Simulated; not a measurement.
# BH2 (doublet): inputs that go wrong at scale of all distances = 0.871

2 inputs are run for BH2 (doublet) as typed; the log has to tell whether the result can be used and what must change.

Program: an electronic-structure code, Gaussian basis. Level of theory: the settings change from run to run. These are calculated values, not measurements.

11 further runs of the same task are left out: 7 that didn't finish, 4 set aside as unsound or not needed.

## Step 1: The system

The geometry derives from a PBE0/def2-TZVP stationary point (not a proven minimum). All distances are scaled together.

3 atoms, charge 0, spin multiplicity 2.

Atoms are counted from 1 here; the program's logs count them from 0.

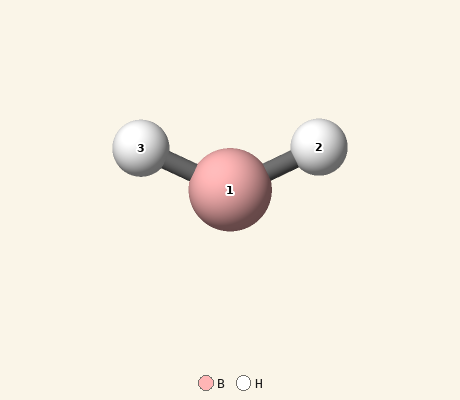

The geometry (boron pink, hydrogen white); atoms are numbered from 1 in the order of the file.

## Step 2: Try 1

File in.yaml:

```yaml
crystal:
  periodic: [false, false, false]
  atoms:
    - {symbol: B, position_ang: [0.000000, -0.069685, 0.000000]}
    - {symbol: H, position_ang: [0.000000, 0.373717, -0.938074]}
    - {symbol: H, position_ang: [0.000000, 0.373717, 0.938074]}
basis:
  gaussian: {orbitals: aug-cc-pVDZ}
magnetization: {spin_polarized: false, initial_magnetization: 1}
correlation: {active_space: {window: {electrons: 1, orbitals: 2}, states: [{multiplicity: 2, weights: [1, 1, 1]}]}}
output: {forces: true}
```

Run with:

```sh
$ dft run in.yaml --threads 1 --pin off --events-out ev --progress --plain --max-ram 2393MiB
```

Log:

```text
Functional definition: HF
  name "HF"
  cite "Fock, Z. Phys. 61, 126 (1930) doi:10.1007/BF01340294"
  parent pbe
  exchange = exact_x
  correlation = 0
653 factors; integrals over basis functions are off by at most 1.1e-7 eV
mean field evaluation 1: about -699.3664 eV, gradient 8.8e0 eV
mean field evaluation 2: about -699.3661 eV, gradient 8.8e0 eV
mean field evaluation 4: about -699.9466 eV, gradient 4.7e-1 eV
mean field evaluation 8: about -699.9519 eV, gradient 1.3e-3 eV
mean field evaluation 16: about -698.6259 eV, gradient 5.4e-6 eV
mean field evaluation 32: about -698.6259 eV, gradient 1.6e-6 eV
mean field -699.95188114 eV, -25.7227571874 hartree, gradient 2.4e-6 eV, S^2 0.750000; 3 other end points of the search recorded, 0 dependent functions left out
reference -699.95188114 eV, -25.7227571874 hartree; 4, 3 occupied and 37, 38 virtual orbitals, 653 factors
Error: 3 states are sought, and the space of determinants holds 2 states of this symmetry and spin
```

Wall time 0.36 s (1 thread of Intel Xeon Platinum 8375C at 2.90GHz, shared host).

What is wrong: The run stopped with an error. It says: «3 states are sought, and the space of determinants holds 2 states of this symmetry and spin». Cure: ask for fewer states or enlarge the space.

## Step 3: Try 2

File in.yaml:

```yaml
crystal:
  periodic: [false, false, false]
  atoms:
    - {symbol: B, position_ang: [0.000000, -0.069685, 0.000000]}
    - {symbol: H, position_ang: [0.000000, 0.373717, -0.938074]}
    - {symbol: H, position_ang: [0.000000, 0.373717, 0.938074]}
basis:
  gaussian: {orbitals: def2-TZVPP}
magnetization: {spin_polarized: false, initial_magnetization: 1}
correlation: {method: fci, electrons: all}
scf: {lower_state_search: off}
```

Launched as before.

Log:

```text
Functional definition: HF
  name "HF"
  cite "Fock, Z. Phys. 61, 126 (1930) doi:10.1007/BF01340294"
  parent pbe
  exchange = exact_x
  correlation = 0
these checks for a lower state are left out or cut short: stability, starts, cluster_reference, orbital_swaps, neighbouring_geometries, increment
701 factors; integrals over basis functions are off by at most 1.2e-7 eV
mean field evaluation 1: about -699.6368 eV, gradient 9.3e0 eV
mean field evaluation 2: about -699.6372 eV, gradient 9.3e0 eV
mean field evaluation 4: about -700.2516 eV, gradient 3.3e-1 eV
mean field evaluation 8: about -700.2527 eV, gradient 2.9e-4 eV
mean field -700.25272809 eV, -25.7338131089 hartree, gradient 1.2e-6 eV, S^2 0.750000; 0 other end points of the search recorded, 0 dependent functions left out
reference -700.25272809 eV, -25.7338131089 hartree; 4, 3 occupied and 55, 56 virtual orbitals, 701 factors
Error: with vectors over 3700445374 determinants and the model space of their search the run needs 546.61 GiB of the host's memory, and 2.33 GiB are given
refused for memory
```

Run time: 0.45 s. Hardware: 1 thread of Intel Xeon Platinum 8375C at 2.90GHz, shared host.

**Diagnosis.** The run was refused for memory. The method is too large for the memory allowed. To mend it, freeze cores, shrink the basis or take a lower level.

## Step 4: Summary

```
try                    level                ended                                                                                        cause    time
  1  CASSCF(1,2)/aug-cc-pVDZ  stopped by an error  3 states are sought, and the space of determinants holds 2 states of this symmetry and spin  0.36 s
  2           FCI/def2-TZVPP        out of memory                                               the method is too large for the memory allowed  0.45 s
```

1 stopped by an error, 1 out of memory.
